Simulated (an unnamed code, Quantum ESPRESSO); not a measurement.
# SiC (Moissanite 3C): Raman and infrared activity

Wanted: vibrational spectra of SiC (Moissanite 3C) from linear and non-linear response.

Calculated with Quantum ESPRESSO 8.0 development, patched; DFT LDA, scalar-relativistic, plane waves, PseudoDojo norm-conserving pseudopotentials.

**What experiment says.**

For SiC, 3C polytype (zincblende) (single crystals from silicon oxide and carbon black reaction at 2800 K, annealed in air), “On melting of silicon carbide under pressure” (2012, arxiv:1210.3244) quotes earlier work: lattice constant a (a of cubic 3C-SiC starting crystals) 4.357 Å [Starting-material characterisation; no method, uncertainty or temperature given].

For SiC, cubic 3C zincblende (literature value), “Insight into the structural, elastic and electronic properties of a new orthorhombic 6O-SiC polytype” (2020, pmc:7200658) quotes earlier work: band gap (indirect gap) 2.4 eV [literature value; measurement temperature and method not stated].

For SiC, 3C (beta, cubic zinc blende) (literature average; scatter up to 0.2), “Infrared properties of SiC particles” (1999, arxiv:astro-ph/9903031) quotes earlier work: ε∞ (high-frequency dielectric constant) 6.49 [average of published experimental values; polytype label garbled in the row, 3C inferred …].

“The effects of helium, strontium, and silver triple ions implanted into SiC” (2023, pmc:10585298) reports for SiC, zincblende 3C (polycrystalline, some 6H present), by Raman spectroscopy, 532 nm (un-implanted polycrystalline wafer, mainly 3C with some 6H): Raman mode (TO, upper component of the split transverse peak) about 794.3 cm⁻¹ [polycrystalline mixed 3C/6H wafer; TO peak is split, unlike ideal 3C].

For SiC, 3C (zinc blende) (high-purity CVD 3C-SiC wafer, 292 K), “Optical properties of silicon carbide for astrophysical applications I. New laboratory infrared reflectance spectra and optical constants” (2008, arxiv:0803.1210) gives, by FTIR reflectance, classical dispersion analysis: infrared mode (TO at Gamma) about 797.5 cm⁻¹ [TO position from reflectance band and dispersion fit; imperfect surface polish].

## (1) The starting structure

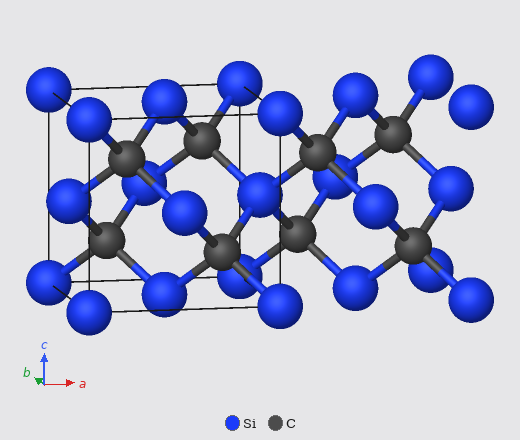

The cell as given, slightly off an axis (silicon blue, carbon dark grey). 2×1×1 cells are drawn. This picture shows the conventional cell, with its axes. Bonds to atoms that aren't drawn are left out. Some periodic images of atoms are drawn too.

As a file:

```cif
data_structure
_symmetry_space_group_name_H-M 'P 1'
_symmetry_Int_Tables_number 1
_cell_length_a 3.0816
_cell_length_b 3.0816
_cell_length_c 3.0816
_cell_angle_alpha 60.000
_cell_angle_beta 60.000
_cell_angle_gamma 60.000
_cell_volume 20.69
loop_
_atom_site_label
_atom_site_type_symbol
_atom_site_fract_x
_atom_site_fract_y
_atom_site_fract_z
_atom_site_occupancy
Si1 Si 0.00000 0.00000 0.00000 1
C2 C 0.25000 0.25000 0.25000 1
```

## (2) A probe with smearing

Before anything dear is run, a loose run with smearing shows whether this is a metal and how far the cell is from rest.

probe.in

```
 &control
    calculation='scf',
    prefix='x',
    outdir='./tmp',
    pseudo_dir='./pseudo',
    tprnfor=.true.,
    tstress=.true.,
    verbosity='high',
 /
 &system
    ibrav=0,
    nat=2,
    ntyp=2,
    ecutwfc=82.0,
    occupations='smearing',
    smearing='gaussian',
    degauss=0.01,
 /
 &electrons
    conv_thr=1.0d-07,
    mixing_beta=0.7,
    electron_maxstep=100,
 /
ATOMIC_SPECIES
 Si     28.0850  Si.upf
 C      12.0110  C.upf
CELL_PARAMETERS angstrom
    -2.179000000    0.000000000    2.179000000
     0.000000000    2.179000000    2.179000000
    -2.179000000    2.179000000    0.000000000
ATOMIC_POSITIONS crystal
 Si     0.000000000   0.000000000   0.000000000
 C      0.250000000   0.250000000   0.250000000
K_POINTS automatic
 8 8 8 0 0 0
```

The run is started by

```
$ OMP_NUM_THREADS=1 mpirun -n 2 pw.x -nk 2 -in probe.in > probe.out
```

Log:

```text
[banners, grids, parts of the stress and lines that vanish by symmetry left out]
Program PWSCF v.8.0dev
     Message from routine setup:
     using ibrav=0 with symmetry is DISCOURAGED, use correct ibrav instead
[...]
kinetic-energy cutoff     =      82.0000  Ry
     charge density cutoff     =     328.0000  Ry
     scf convergence threshold =      1.0E-07
[...]
Exchange-correlation= SLA-PW-NOGX-NOGC
                           (   1   4   0   0   0   0   0)
[...]
24 Sym. Ops. (no inversion) found
[...]
(     0          1          0      )
                  (     0          0          1      )
[...]
(  0.0000000  1.0000000  0.0000000 )
                  (  0.0000000  0.0000000  1.0000000 )
[...]
(     1          0         -1      )
                  (     0          0         -1      )
[...]
(  0.0000000  1.0000000  0.0000000 )
[...]
(    -1          0          1      )
                  (    -1          0          0      )
[...]
(  0.0000000  0.0000000  1.0000000 )
                  (  0.0000000 -1.0000000  0.0000000 )
[...]
number of k points=    29  Gaussian smearing, width (Ry)=  0.0100
[...]
End of self-consistent calculation
[...]
the Fermi energy is     9.9920 ev
!    total energy              =     -20.63318244 Ry
[...]
convergence has been achieved in   8 iterations
[...]
atom    1 type  1   force =     0.00000000    0.00000000    0.00000000
     atom    2 type  2   force =     0.00000000    0.00000000    0.00000000
[...]
Total force =     0.000000     Total SCF correction =     0.000000
[...]
total   stress  (Ry/bohr**3)                   (kbar)     P=      -49.53
[...]
XML data file, charge density, pseudopotentials, collected wavefunctions

   JOB DONE.
```

Run time: 3.9 s. Hardware: 2 MPI ranks of Intel Xeon Platinum 8488C (Sapphire Rapids), shared host.

This step gave:

| Item | Value |
| --- | --- |
| volume per atom | 10.35 Å³ |
| pressure | -4.953 GPa |
| gap on the k-mesh | 1.328 eV |

A gap of 1.3 eV opens on this mesh, so the crystal is taken as an insulator; the start stands at -5.0 GPa.

## (3) Relaxation

The relaxation runs at a cutoff a fifth above that of the response, since stress converges more slowly with the basis than frequencies do. Forces and stress are brought to rest with tight thresholds.

relax.in

```
 &control
    calculation='vc-relax',
    prefix='x',
    outdir='./tmp',
    pseudo_dir='./pseudo',
    tprnfor=.true.,
    tstress=.true.,
    forc_conv_thr=2.0d-05,
    etot_conv_thr=1.0d-07,
    nstep=40,
 /
 &system
    ibrav=0,
    nat=2,
    ntyp=2,
    ecutwfc=98,
    occupations='fixed',
    nbnd=6,
 /
 &electrons
    conv_thr=1.0d-11,
    mixing_beta=0.7,
    electron_maxstep=100,
 /
 &ions
 /
 &cell
    press_conv_thr=0.2,
 /
ATOMIC_SPECIES
 Si     28.0850  Si.upf
 C      12.0110  C.upf
CELL_PARAMETERS angstrom
    -2.179000000    0.000000000    2.179000000
     0.000000000    2.179000000    2.179000000
    -2.179000000    2.179000000    0.000000000
ATOMIC_POSITIONS crystal
 Si     0.000000000   0.000000000   0.000000000
 C      0.250000000   0.250000000   0.250000000
K_POINTS automatic
 10 10 10 0 0 0
```

The run is started by

```
$ OMP_NUM_THREADS=1 mpirun -n 2 pw.x -nk 2 -in relax.in > relax.out
```

Log:

```text
[banners, grids, parts of the stress and lines that vanish by symmetry left out]
[banner, memory and clock lines left out]
Program PWSCF v.8.0dev

[...]
kinetic-energy cutoff     =      98.0000  Ry
     charge density cutoff     =     392.0000  Ry
     scf convergence threshold =      1.0E-11
[...]
energy convergence thresh.=      1.0E-07
     force convergence thresh. =      2.0E-05
     press convergence thresh. =      2.0E-01
     Exchange-correlation= SLA-PW-NOGX-NOGC
                           (   1   4   0   0   0   0   0)
[...]
24 Sym. Ops. (no inversion) found
[...]
number of k points=    47
[...]
End of self-consistent calculation
[...]
highest occupied, lowest unoccupied level (ev):     9.2524   10.5812
!    total energy              =     -20.63330537 Ry
[...]
convergence has been achieved in  16 iterations
[...]
atom    1 type  1   force =     0.00000000    0.00000000    0.00000000
     atom    2 type  2   force =    -0.00000000    0.00000000   -0.00000000
     Total force =     0.000000     Total SCF correction =     0.000000
[...]
total   stress  (Ry/bohr**3)                   (kbar)     P=      -48.93
[...]
number of bfgs steps    =   0
[...]
CELL_PARAMETERS (angstrom)
[...]
ATOMIC_POSITIONS (crystal)
Si               0.0000000000        0.0000000000        0.0000000000
C                0.2500000000        0.2500000000        0.2500000000
[...]
New effective cutoffs (rho, wfc):  397.75   99.64
[...]
End of self-consistent calculation
[...]
highest occupied, lowest unoccupied level (ev):     9.5684   10.8769
!    total energy              =     -20.63382118 Ry
[...]
convergence has been achieved in  10 iterations
[...]
atom    1 type  1   force =     0.00000000   -0.00000000   -0.00000000
     atom    2 type  2   force =     0.00000000    0.00000000   -0.00000000
     Total force =     0.000000     Total SCF correction =     0.000000
[...]
total   stress  (Ry/bohr**3)                   (kbar)     P=        6.12
[...]
number of bfgs steps    =   1
[...]
CELL_PARAMETERS (angstrom)
[...]
ATOMIC_POSITIONS (crystal)
Si              -0.0000000000       -0.0000000000        0.0000000000
C                0.2500000000        0.2500000000        0.2500000000
[...]
New effective cutoffs (rho, wfc):  397.02   99.46
[...]
End of self-consistent calculation
[...]
highest occupied, lowest unoccupied level (ev):     9.5334   10.8441
!    total energy              =     -20.63382872 Ry
[...]
convergence has been achieved in  10 iterations
[...]
atom    1 type  1   force =    -0.00000000    0.00000000    0.00000000
     atom    2 type  2   force =     0.00000000    0.00000000    0.00000000
     Total force =     0.000000     Total SCF correction =     0.000000
[...]
total   stress  (Ry/bohr**3)                   (kbar)     P=       -0.20
[...]
number of bfgs steps    =   2
[...]
small trust_radius: resetting bfgs history
[...]
CELL_PARAMETERS (angstrom)
[...]
ATOMIC_POSITIONS (crystal)
Si               0.0000000000        0.0000000000       -0.0000000000
C                0.2500000000        0.2500000000        0.2500000000
[...]
New effective cutoffs (rho, wfc):  397.05   99.47
[...]
End of self-consistent calculation
[...]
highest occupied, lowest unoccupied level (ev):     9.5347   10.8453
!    total energy              =     -20.63382873 Ry
[...]
convergence has been achieved in   7 iterations
[...]
atom    1 type  1   force =    -0.00000000   -0.00000000    0.00000000
     atom    2 type  2   force =     0.00000000    0.00000000   -0.00000000
     Total force =     0.000000     Total SCF correction =     0.000000
[...]
total   stress  (Ry/bohr**3)                   (kbar)     P=        0.03
[...]
bfgs converged in   4 scf cycles and   3 bfgs steps
[...]
End of BFGS Geometry Optimization
     Final enthalpy           =     -20.6338287306 Ry
     File ./tmp/x.bfgs deleted, as requested
[...]
CELL_PARAMETERS (angstrom)
[...]
ATOMIC_POSITIONS (crystal)
Si               0.0000000000        0.0000000000       -0.0000000000
C                0.2500000000        0.2500000000        0.2500000000
[...]
Final scf calculation at the relaxed structure.
[...]
kinetic-energy cutoff     =      98.0000  Ry
     charge density cutoff     =     392.0000  Ry
     scf convergence threshold =      1.0E-13
[...]
press convergence thresh. =      2.0E-01
     Exchange-correlation= SLA-PW-NOGX-NOGC
                           (   1   4   0   0   0   0   0)
[...]
24 Sym. Ops. (no inversion) found
[...]
number of k points=    47
[...]
c_bands:  1 eigenvalues not converged
[...]
End of self-consistent calculation
[...]
highest occupied, lowest unoccupied level (ev):     9.5347   10.8453
!    total energy              =     -20.63382830 Ry
[...]
convergence has been achieved in  21 iterations
[...]
atom    1 type  1   force =     0.00000000    0.00000000    0.00000000
     atom    2 type  2   force =     0.00000000    0.00000000    0.00000000
     Total force =     0.000000     Total SCF correction =     0.000000
[...]
total   stress  (Ry/bohr**3)                   (kbar)     P=        0.04
[...]
XML data file, charge density, pseudopotentials, collected wavefunctions
```

Elapsed: 32 s, on 2 MPI ranks.

Step by step:

```csv
step,energy less that of the first step (eV),largest force (eV/Å),pressure (GPa),volume (Å³)
1,0.0000,0.0000,-4.89,20.69
2,-0.0070,0.0000,0.61,20.18
3,-0.0071,0.0000,-0.02,20.24
4,-0.0071,0.0000,0.00,20.23
5,-0.0071,0.0000,0.00,20.23
```

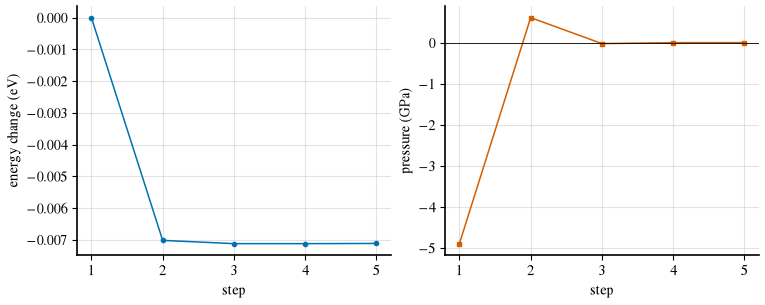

Energy and pressure along the relaxation.

```csv
"conventional cell, symmetrised",before,after,change
a (Å),4.358,4.326,-0.7 %
b (Å),4.358,4.326,-0.7 %
c (Å),4.358,4.326,-0.7 %
volume (Å³/atom),10.35,10.12,-2.2 %
```

The relaxed structure:

```xyz
2
Lattice="-2.1628 0.0000 2.1628 0.0000 2.1628 2.1628 -2.1628 2.1628 0.0000" Properties=species:S:1:pos:R:3 pbc="T T T"
Si    0.0000    0.0000    0.0000
C    -1.0814    1.0814    1.0814
```

The last row of the table of steps is pw.x's closing run on a basis chosen anew for the final cell, so its energy can jump.

Numbers from this step:

```
volume per atom   : 10.12 Å³
pressure          : 0.004 GPa
gap on the k-mesh : 1.311 eV
```

The volume changes by -2.2 % from the cell with which this run began.

## (4) Self-consistent run for the response

Perturbation theory inherits every error of the wavefunctions, so the threshold is set near the limit of the arithmetic. With a gap, occupations are fixed, which also allows the response to an electric field.

scf.in

```
 &control
    calculation='scf',
    prefix='x',
    outdir='./tmp',
    pseudo_dir='./pseudo',
    tprnfor=.true.,
    tstress=.true.,
 /
 &system
    ibrav=0,
    nat=2,
    ntyp=2,
    ecutwfc=82.0,
    occupations='fixed',
    nbnd=6,
 /
 &electrons
    conv_thr=1.0d-12,
    mixing_beta=0.7,
    electron_maxstep=100,
 /
ATOMIC_SPECIES
 Si     28.0850  Si.upf
 C      12.0110  C.upf
CELL_PARAMETERS angstrom
    -2.162793320    0.000000000    2.162793320
     0.000000000    2.162793320    2.162793320
    -2.162793320    2.162793320    0.000000000
ATOMIC_POSITIONS crystal
 Si     0.000000000   0.000000000   0.000000000
 C      0.250000000   0.250000000   0.250000000
K_POINTS automatic
 12 12 12 0 0 0
```

The run is started by

```
$ OMP_NUM_THREADS=1 mpirun -n 2 pw.x -nk 2 -in scf.in > scf.out
```

Log:

```text
[banners, grids, parts of the stress and lines that vanish by symmetry left out]
[banner, memory and clock lines left out]
Program PWSCF v.8.0dev

[...]
kinetic-energy cutoff     =      82.0000  Ry
     charge density cutoff     =     328.0000  Ry
     scf convergence threshold =      1.0E-12
[...]
Exchange-correlation= SLA-PW-NOGX-NOGC
                           (   1   4   0   0   0   0   0)
[...]
24 Sym. Ops. (no inversion) found
[...]
number of k points=    72
[...]
c_bands:  1 eigenvalues not converged
[...]
End of self-consistent calculation
[...]
highest occupied, lowest unoccupied level (ev):     9.5347   10.8453
!    total energy              =     -20.63379391 Ry
[...]
convergence has been achieved in  16 iterations
[...]
atom    1 type  1   force =    -0.00000000    0.00000000   -0.00000000
     atom    2 type  2   force =     0.00000000    0.00000000    0.00000000
     Total force =     0.000000     Total SCF correction =     0.000000
[...]
total   stress  (Ry/bohr**3)                   (kbar)     P=       -0.70
[...]
XML data file, charge density, pseudopotentials, collected wavefunctions
```

Elapsed: 9.5 s, on 2 MPI ranks.

Numbers from this step:

| Property | Result |
| --- | --- |
| pressure | -0.07000 GPa |

The cell stands at -0.070 GPa, close enough for phonons.

[end of part 1 of 3]

[Host names and launcher messages were left out of these logs when they were recorded.]

[Logs are printed without paths, hosts, clocks, repeated set-up lines and the standing remarks that a program may print on its own settings, such as how far it seeks lower states.]

[Hosts, paths, dates, database ids (printed as entryN), source tags and the programs' standing remarks are cut or masked in the printed files.]
